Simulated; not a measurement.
Run report: TiHSeCl2F, molecular dynamics

The run: molecular dynamics of TiHSeCl2F, SMILES [F][Ti]([Cl])([Cl])[SeH]. Method and program: RKS PBE/def2-SVP.

The geometry comes from this level: PBE0-D4/def2-TZVP.

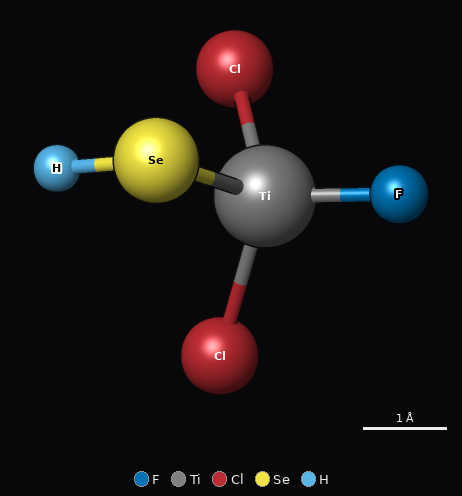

*The structure as given in the input (ball-and-stick view, seen at a tilt). Sticks mark near contacts.*

Bond lengths as drawn: Cl–Ti 2.18 Å, F–Ti 1.73 Å, H–Se 1.47 Å and Se–Ti 2.39 Å.

### Summary

- outcome: finished
- mean temperature over the second half: 253 K
- trajectory: 20 steps, 20 fs
- ensemble: nvt_langevin
- temperature in the input: 300 K
- time step: 1 fs
- potential energy (last step): −116201.0573 eV
- SCF solution under orbital rotations (last step): stable
- largest force (length of the vector) (last step): 0.794 eV/Å
- dipole moment (last step): 1.05 D
- hardware: 4 threads of Arm Neoverse V2, 23 GiB of memory available, shared host
- wall time: 27 s (CPU time 1.7 min)
- peak memory: 0.21 GiB

So short a trajectory is not equilibrated. The logged temperature at the start can lie below the typed one, since it is counted over all degrees of freedom.

### The input
```yaml
crystal:
  periodic: [false, false, false]
  atoms:
    - {symbol: F, position_ang: [0.735652, -0.784166, 1.900947]}
    - {symbol: Ti, position_ang: [0.111212, -0.469873, 0.317400]}
    - {symbol: Cl, position_ang: [1.344004, -1.354464, -1.242196]}
    - {symbol: Cl, position_ang: [-1.942278, -1.153647, 0.093268]}
    - {symbol: Se, position_ang: [0.176962, 1.915992, 0.120545]}
    - {symbol: H, position_ang: [-0.383452, 1.782059, -1.236065]}
basis:
  gaussian: {orbitals: def2-SVP}
hamiltonian: {xc: {name: PBE}}
md: {timestep: 1 fs, n_steps: 20, ensemble: nvt_langevin, temperature: 300, initial_velocities: maxwell_boltzmann, friction: 0.01, seed: 82}
```

Command:
```bash
dft run in.yaml --threads 4 --pin off --events-out ev --progress --plain --max-ram 10444MiB
```

### Log
```
Functional definition: PBE
  name "PBE"
  cite "Perdew, Burke & Ernzerhof, Phys. Rev. Lett. 77, 3865 (1996) doi:10.1103/PhysRevLett.77.3865"
  parent pbe
  parameter kappa = 0.804
  parameter beta = 0.06672455060314922
  exchange = pbe_x(kappa = kappa, mu = beta*pi^2/3)
  correlation = pbe_c(beta = beta)
1322 factors; their error is unknown
mean field evaluation 1: about -116199.1398 eV, gradient 3.5e1 eV
mean field evaluation 2: about -116175.6492 eV, gradient 1.3e2 eV
mean field evaluation 4: about -116193.2993 eV, gradient 6.1e1 eV
mean field evaluation 8: about -116201.1178 eV, gradient 1.8e-4 eV
mean field -116201.11782050 eV, -4270.3123159567 hartree, gradient 2.4e-5 eV, S^2 0.000000; 0 other end points of the search recorded, 0 dependent functions left out
the calculation of the forces begins
reference -116201.11791791 eV, -4270.3123195366 hartree; 50, 50 occupied and 68, 68 virtual orbitals, 1322 factors
md step     0: t =     0.00 fs  T =   250.0 K  F+E_penalty+E_count = -116201.11782050 eV  E_kin = 0.193890 eV  (43 SCF iters)
these checks for a lower state are left out or cut short: starts, cluster_reference, orbital_swaps, neighbouring_geometries, increment
1322 factors; their error is unknown
mean field evaluation 16: about -116201.1040 eV, gradient 3.0e-4 eV
mean field -116201.10403408 eV, -4270.3118093151 hartree, gradient 1.5e-5 eV, S^2 0.000000; 0 other end points of the search recorded, 0 dependent functions left out
[... from here on the field's lines of each further geometry are left out, up to the last ...]
md step     1: t =     1.00 fs  T =   231.5 K  F+E_penalty+E_count = -116201.10403408 eV  E_kin = 0.179528 eV  (34 SCF iters)
md step     2: t =     2.00 fs  T =   218.6 K  F+E_penalty+E_count = -116201.08962805 eV  E_kin = 0.169568 eV  (34 SCF iters)
md step     3: t =     3.00 fs  T =   235.2 K  F+E_penalty+E_count = -116201.08782183 eV  E_kin = 0.182401 eV  (34 SCF iters)
md step     4: t =     4.00 fs  T =   243.6 K  F+E_penalty+E_count = -116201.09476082 eV  E_kin = 0.188929 eV  (34 SCF iters)
md step     5: t =     5.00 fs  T =   308.7 K  F+E_penalty+E_count = -116201.09730585 eV  E_kin = 0.239385 eV  (34 SCF iters)
md step     6: t =     6.00 fs  T =   300.6 K  F+E_penalty+E_count = -116201.08930947 eV  E_kin = 0.233122 eV  (34 SCF iters)
md step     7: t =     7.00 fs  T =   266.4 K  F+E_penalty+E_count = -116201.07138295 eV  E_kin = 0.206626 eV  (34 SCF iters)
md step     8: t =     8.00 fs  T =   235.5 K  F+E_penalty+E_count = -116201.05152449 eV  E_kin = 0.182629 eV  (34 SCF iters)
md step     9: t =     9.00 fs  T =   221.3 K  F+E_penalty+E_count = -116201.03716554 eV  E_kin = 0.171622 eV  (34 SCF iters)
md step    10: t =    10.00 fs  T =   229.4 K  F+E_penalty+E_count = -116201.03282191 eV  E_kin = 0.177886 eV  (34 SCF iters)
md step    11: t =    11.00 fs  T =   248.3 K  F+E_penalty+E_count = -116201.03901714 eV  E_kin = 0.192583 eV  (34 SCF iters)
md step    12: t =    12.00 fs  T =   242.3 K  F+E_penalty+E_count = -116201.04980605 eV  E_kin = 0.187914 eV  (34 SCF iters)
md step    13: t =    13.00 fs  T =   241.4 K  F+E_penalty+E_count = -116201.05836324 eV  E_kin = 0.187233 eV  (34 SCF iters)
md step    14: t =    14.00 fs  T =   241.1 K  F+E_penalty+E_count = -116201.06016218 eV  E_kin = 0.186965 eV  (34 SCF iters)
md step    15: t =    15.00 fs  T =   236.0 K  F+E_penalty+E_count = -116201.05505249 eV  E_kin = 0.183024 eV  (34 SCF iters)
md step    16: t =    16.00 fs  T =   255.1 K  F+E_penalty+E_count = -116201.04829429 eV  E_kin = 0.197851 eV  (34 SCF iters)
md step    17: t =    17.00 fs  T =   263.0 K  F+E_penalty+E_count = -116201.04654378 eV  E_kin = 0.203936 eV  (33 SCF iters)
md step    18: t =    18.00 fs  T =   268.5 K  F+E_penalty+E_count = -116201.04999416 eV  E_kin = 0.208231 eV  (34 SCF iters)
md step    19: t =    19.00 fs  T =   276.8 K  F+E_penalty+E_count = -116201.05493717 eV  E_kin = 0.214670 eV  (34 SCF iters)
the calculation of the forces begins
reference -116201.05733809 eV, -4270.3100932692 hartree; 50, 50 occupied and 68, 68 virtual orbitals, 1322 factors
1322 factors; their error is unknown
mean field -116201.05724108 eV, -4270.3100897041 hartree, gradient 1.5e-5 eV, S^2 0.000000; 1 other end points of the search recorded, 0 dependent functions left out
the calculation of the forces begins
reference -116201.05733809 eV, -4270.3100932692 hartree; 50, 50 occupied and 68, 68 virtual orbitals, 1322 factors
md step    20: t =    20.00 fs  T =   281.1 K  F+E_penalty+E_count = -116201.05724108 eV  E_kin = 0.218042 eV  (19 SCF iters)
```

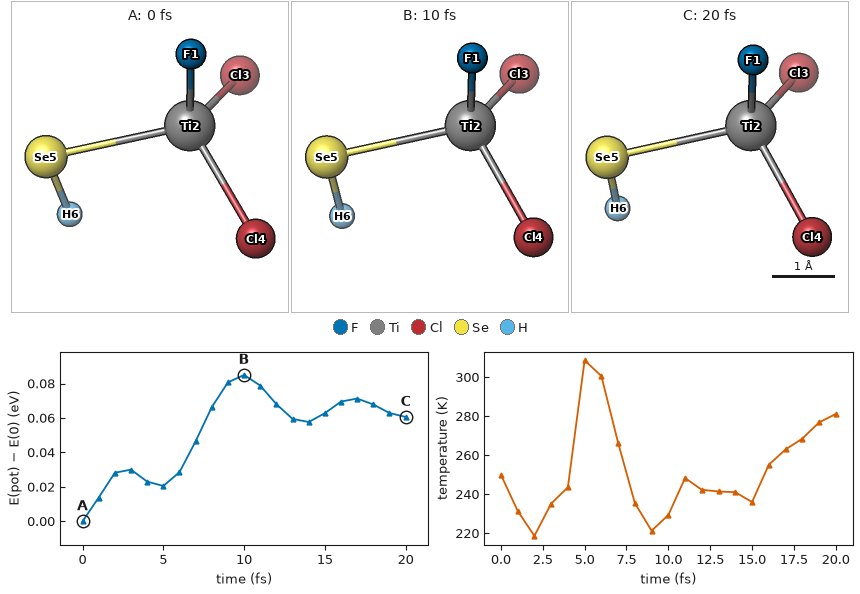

*Frames of the molecular dynamics (ball-and-stick, seen at a tilt) above the curves, on which the letters mark them.*

The trajectory kept here has 21 frames over 20 fs. The temperature starts at 250 K, ranges from 219 to 309 K and averages 253 K over the second half. The potential energy ends 0.061 eV above its first value. After an unweighted best fit of the last frame on the first, the root-mean-square displacement is 0.11 Å.

```
Total energy: -116201.05733809 eV, -4270.3100932692 hartree
Atom 0 at     0.624896    -0.813651     1.932602 Å, force     0.138569     0.059611    -0.202683 eV/Å
Atom 1 at     0.114022    -0.483146     0.303584 Å, force     0.782039    -0.122540    -0.063973 eV/Å
Atom 2 at     1.397080    -1.327641    -1.310897 Å, force    -0.317642     0.109524     0.374750 eV/Å
Atom 3 at    -1.937385    -1.090886     0.187580 Å, force    -0.672186    -0.271629    -0.209336 eV/Å
Atom 4 at     0.171586     1.907773     0.142420 Å, force     0.096017     0.363619     0.182259 eV/Å
Atom 5 at    -0.213229     1.981628    -1.288384 Å, force    -0.026797    -0.138585    -0.081017 eV/Å
Dipole moment:    -0.063490     0.167883    -0.126058 e Å
```

### Trajectory as extended XYZ (Å, eV, eV/Å), 21 frames, from step=0 to step=20
```
6
Properties=species:S:1:pos:R:3:forces:R:3 step=0 time_fs=0.0 energy=-116201.11782 temperature=250.0
F     0.7357   -0.7842    1.9009    0.0277  -0.0393   0.0740
Ti    0.1112   -0.4699    0.3174    0.0444  -0.0530   0.1171
Cl    1.3440   -1.3545   -1.2422    0.1312  -0.0926  -0.1505
Cl   -1.9423   -1.1536    0.0933   -0.2077  -0.0719  -0.0128
Se    0.1770    1.9160    0.1205    0.1319   0.2905   0.2806
H    -0.3835    1.7821   -1.2361   -0.1275  -0.0336  -0.3084
6
Properties=species:S:1:pos:R:3:forces:R:3 step=1 time_fs=1.0 energy=-116201.10403 temperature=231.5
F     0.7305   -0.7855    1.8962    0.0990  -0.0731   0.2394
Ti    0.1110   -0.4720    0.3170    0.0382   0.0079  -0.0637
Cl    1.3465   -1.3528   -1.2458    0.1130  -0.0864  -0.1290
Cl   -1.9411   -1.1513    0.0976   -0.2552  -0.0919  -0.0228
Se    0.1762    1.9157    0.1213    0.3218   0.3167   0.7442
H    -0.3762    1.7948   -1.2159   -0.3168  -0.0731  -0.7681
6
Properties=species:S:1:pos:R:3:forces:R:3 step=2 time_fs=2.0 energy=-116201.08963 temperature=218.6
F     0.7252   -0.7865    1.8919    0.1704  -0.1068   0.4087
Ti    0.1108   -0.4740    0.3169    0.0369   0.0627  -0.2602
Cl    1.3491   -1.3513   -1.2497    0.0896  -0.0762  -0.0999
Cl   -1.9398   -1.1486    0.1019   -0.3045  -0.1130  -0.0319
Se    0.1751    1.9152    0.1222    0.4349   0.3270   1.0271
H    -0.3690    1.8071   -1.2063   -0.4274  -0.0937  -1.0438
6
Properties=species:S:1:pos:R:3:forces:R:3 step=3 time_fs=3.0 energy=-116201.08782 temperature=235.2
F     0.7199   -0.7874    1.8878    0.2420  -0.1401   0.5832
Ti    0.1103   -0.4754    0.3169    0.0483   0.1115  -0.4716
Cl    1.3517   -1.3499   -1.2537    0.0614  -0.0629  -0.0647
Cl   -1.9383   -1.1453    0.1063   -0.3634  -0.1373  -0.0411
Se    0.1742    1.9147    0.1230    0.4129   0.3193   0.9855
H    -0.3644    1.8181   -1.2109   -0.4012  -0.0905  -0.9913
6
Properties=species:S:1:pos:R:3:forces:R:3 step=4 time_fs=4.0 energy=-116201.09476 temperature=243.6
F     0.7142   -0.7888    1.8840    0.3105  -0.1706   0.7512
Ti    0.1097   -0.4762    0.3170    0.0638   0.1522  -0.6797
Cl    1.3542   -1.3484   -1.2575    0.0332  -0.0498  -0.0292
Cl   -1.9368   -1.1416    0.1108   -0.4250  -0.1622  -0.0505
Se    0.1735    1.9142    0.1239    0.2860   0.3053   0.6788
H    -0.3627    1.8287   -1.2270   -0.2685  -0.0749  -0.6706
6
Properties=species:S:1:pos:R:3:forces:R:3 step=5 time_fs=5.0 energy=-116201.09731 temperature=308.7
F     0.7073   -0.7906    1.8809    0.3800  -0.2007   0.9219
Ti    0.1090   -0.4766    0.3174    0.0773   0.1842  -0.8971
Cl    1.3567   -1.3466   -1.2613    0.0028  -0.0349   0.0102
Cl   -1.9355   -1.1375    0.1150   -0.4849  -0.1861  -0.0598
Se    0.1724    1.9136    0.1249    0.1249   0.2995   0.2723
H    -0.3628    1.8407   -1.2486   -0.1002  -0.0620  -0.2475
6
Properties=species:S:1:pos:R:3:forces:R:3 step=6 time_fs=6.0 energy=-116201.08931 temperature=300.6
F     0.6999   -0.7929    1.8782    0.4449  -0.2278   1.0811
Ti    0.1083   -0.4769    0.3177    0.0895   0.2100  -1.1080
Cl    1.3594   -1.3451   -1.2653   -0.0294  -0.0188   0.0521
Cl   -1.9346   -1.1331    0.1190   -0.5380  -0.2075  -0.0691
Se    0.1714    1.9132    0.1259   -0.0406   0.3032  -0.1626
H    -0.3636    1.8562   -1.2739    0.0736  -0.0591   0.2065
6
Properties=species:S:1:pos:R:3:forces:R:3 step=7 time_fs=7.0 energy=-116201.07138 temperature=266.4
F     0.6931   -0.7956    1.8765    0.4905  -0.2443   1.1891
Ti    0.1080   -0.4772    0.3174    0.1040   0.2229  -1.2627
Cl    1.3625   -1.3437   -1.2691   -0.0592  -0.0044   0.0895
Cl   -1.9342   -1.1291    0.1234   -0.5764  -0.2235  -0.0783
Se    0.1707    1.9128    0.1269   -0.1821   0.3183  -0.5482
H    -0.3653    1.8740   -1.2984    0.2232  -0.0690   0.6106
6
Properties=species:S:1:pos:R:3:forces:R:3 step=8 time_fs=8.0 energy=-116201.05152 temperature=235.5
F     0.6868   -0.7981    1.8758    0.5189  -0.2518   1.2493
Ti    0.1080   -0.4774    0.3166    0.1238   0.2242  -1.3591
Cl    1.3654   -1.3426   -1.2726   -0.0842   0.0071   0.1200
Cl   -1.9339   -1.1253    0.1278   -0.6068  -0.2360  -0.0880
Se    0.1703    1.9123    0.1280   -0.2691   0.3460  -0.7965
H    -0.3657    1.8928   -1.3158    0.3175  -0.0895   0.8743
6
Properties=species:S:1:pos:R:3:forces:R:3 step=9 time_fs=9.0 energy=-116201.03717 temperature=221.3
F     0.6801   -0.8002    1.8761    0.5362  -0.2541   1.2801
Ti    0.1081   -0.4777    0.3157    0.1514   0.2204  -1.4187
Cl    1.3682   -1.3416   -1.2760   -0.1060   0.0167   0.1466
Cl   -1.9335   -1.1212    0.1316   -0.6364  -0.2478  -0.0983
Se    0.1702    1.9115    0.1289   -0.3037   0.3792  -0.9103
H    -0.3618    1.9114   -1.3255    0.3585  -0.1144   1.0006
6
Properties=species:S:1:pos:R:3:forces:R:3 step=10 time_fs=10.0 energy=-116201.03282 temperature=229.4
F     0.6737   -0.8021    1.8774    0.5393  -0.2497   1.2734
Ti    0.1081   -0.4780    0.3148    0.2027   0.2098  -1.4365
Cl    1.3712   -1.3403   -1.2793   -0.1300   0.0274   0.1743
Cl   -1.9330   -1.1172    0.1357   -0.6710  -0.2607  -0.1098
Se    0.1703    1.9106    0.1300   -0.2920   0.4074  -0.9000
H    -0.3535    1.9260   -1.3268    0.3510  -0.1341   0.9984
6
Properties=species:S:1:pos:R:3:forces:R:3 step=11 time_fs=11.0 energy=-116201.03902 temperature=248.3
F     0.6679   -0.8034    1.8792    0.5324  -0.2406   1.2394
Ti    0.1080   -0.4783    0.3138    0.2714   0.1968  -1.4218
Cl    1.3749   -1.3389   -1.2825   -0.1561   0.0389   0.2024
Cl   -1.9323   -1.1133    0.1406   -0.7090  -0.2744  -0.1221
Se    0.1705    1.9099    0.1310   -0.2314   0.4238  -0.7507
H    -0.3410    1.9368   -1.3191    0.2927  -0.1445   0.8527
6
Properties=species:S:1:pos:R:3:forces:R:3 step=12 time_fs=12.0 energy=-116201.04981 temperature=242.3
F     0.6631   -0.8041    1.8819    0.5149  -0.2260   1.1762
Ti    0.1084   -0.4783    0.3130    0.3437   0.1739  -1.3787
Cl    1.3788   -1.3376   -1.2857   -0.1846   0.0528   0.2331
Cl   -1.9317   -1.1094    0.1457   -0.7365  -0.2844  -0.1333
Se    0.1709    1.9095    0.1319   -0.1303   0.4292  -0.4811
H    -0.3245    1.9449   -1.3052    0.1928  -0.1456   0.5838
6
Properties=species:S:1:pos:R:3:forces:R:3 step=13 time_fs=13.0 energy=-116201.05836 temperature=241.4
F     0.6589   -0.8055    1.8860    0.4796  -0.2004   1.0619
Ti    0.1089   -0.4781    0.3123    0.4213   0.1343  -1.2860
Cl    1.3825   -1.3365   -1.2889   -0.2149   0.0689   0.2655
Cl   -1.9316   -1.1057    0.1505   -0.7495  -0.2893  -0.1433
Se    0.1711    1.9093    0.1324   -0.0061   0.4257  -0.1312
H    -0.3057    1.9509   -1.2891    0.0695  -0.1391   0.2331
6
Properties=species:S:1:pos:R:3:forces:R:3 step=14 time_fs=14.0 energy=-116201.06016 temperature=241.1
F     0.6549   -0.8074    1.8911    0.4314  -0.1655   0.9038
Ti    0.1094   -0.4778    0.3114    0.4999   0.0860  -1.1435
Cl    1.3860   -1.3351   -1.2920   -0.2416   0.0825   0.2929
Cl   -1.9316   -1.1027    0.1556   -0.7537  -0.2911  -0.1537
Se    0.1712    1.9090    0.1328    0.1243   0.4157   0.2584
H    -0.2893    1.9563   -1.2723   -0.0603  -0.1276  -0.1579
6
Properties=species:S:1:pos:R:3:forces:R:3 step=15 time_fs=15.0 energy=-116201.05505 temperature=236.0
F     0.6504   -0.8095    1.8968    0.3813  -0.1283   0.7326
Ti    0.1100   -0.4780    0.3103    0.5743   0.0432  -0.9815
Cl    1.3892   -1.3338   -1.2948   -0.2632   0.0926   0.3144
Cl   -1.9318   -1.1002    0.1609   -0.7567  -0.2922  -0.1646
Se    0.1713    1.9089    0.1337    0.2361   0.3988   0.6096
H    -0.2752    1.9617   -1.2579   -0.1718  -0.1141  -0.5105
6
Properties=species:S:1:pos:R:3:forces:R:3 step=16 time_fs=16.0 energy=-116201.04829 temperature=255.1
F     0.6451   -0.8115    1.9030    0.3310  -0.0909   0.5549
Ti    0.1103   -0.4787    0.3091    0.6479   0.0078  -0.8103
Cl    1.3915   -1.3330   -1.2978   -0.2820   0.1012   0.3336
Cl   -1.9321   -1.0980    0.1662   -0.7615  -0.2939  -0.1755
Se    0.1714    1.9088    0.1353    0.3053   0.3785   0.8459
H    -0.2603    1.9657   -1.2498   -0.2408  -0.1028  -0.7486
6
Properties=species:S:1:pos:R:3:forces:R:3 step=17 time_fs=17.0 energy=-116201.04654 temperature=263.0
F     0.6397   -0.8129    1.9100    0.2769  -0.0503   0.3580
Ti    0.1107   -0.4796    0.3076    0.7118  -0.0297  -0.6162
Cl    1.3933   -1.3321   -1.3010   -0.2964   0.1074   0.3485
Cl   -1.9328   -1.0961    0.1717   -0.7572  -0.2930  -0.1859
Se    0.1712    1.9086    0.1371    0.3142   0.3646   0.9006
H    -0.2465    1.9684   -1.2497   -0.2494  -0.0989  -0.8050
6
Properties=species:S:1:pos:R:3:forces:R:3 step=18 time_fs=18.0 energy=-116201.04999 temperature=268.5
F     0.6346   -0.8136    1.9176    0.2226  -0.0088   0.1515
Ti    0.1115   -0.4807    0.3060    0.7565  -0.0671  -0.4104
Cl    1.3948   -1.3308   -1.3042   -0.3059   0.1097   0.3585
Cl   -1.9340   -1.0947    0.1771   -0.7387  -0.2882  -0.1952
Se    0.1712    1.9082    0.1389    0.2731   0.3580   0.7873
H    -0.2349    1.9724   -1.2564   -0.2075  -0.1036  -0.6917
6
Properties=species:S:1:pos:R:3:forces:R:3 step=19 time_fs=19.0 energy=-116201.05494 temperature=276.8
F     0.6297   -0.8138    1.9253    0.1760   0.0282  -0.0370
Ti    0.1125   -0.4819    0.3047    0.7795  -0.0986  -0.2263
Cl    1.3960   -1.3292   -1.3077   -0.3135   0.1105   0.3680
Cl   -1.9356   -1.0929    0.1823   -0.7092  -0.2807  -0.2027
Se    0.1713    1.9079    0.1407    0.1969   0.3579   0.5408
H    -0.2242    1.9776   -1.2692   -0.1298  -0.1173  -0.4428
6
Properties=species:S:1:pos:R:3:forces:R:3 step=20 time_fs=20.0 energy=-116201.05724 temperature=281.1
F     0.6249   -0.8137    1.9326    0.1386   0.0596  -0.2027
Ti    0.1140   -0.4831    0.3036    0.7820  -0.1225  -0.0640
Cl    1.3971   -1.3276   -1.3109   -0.3176   0.1095   0.3748
Cl   -1.9374   -1.0909    0.1876   -0.6722  -0.2716  -0.2093
Se    0.1716    1.9078    0.1424    0.0960   0.3636   0.1823
H    -0.2132    1.9816   -1.2884   -0.0268  -0.1386  -0.0810
```
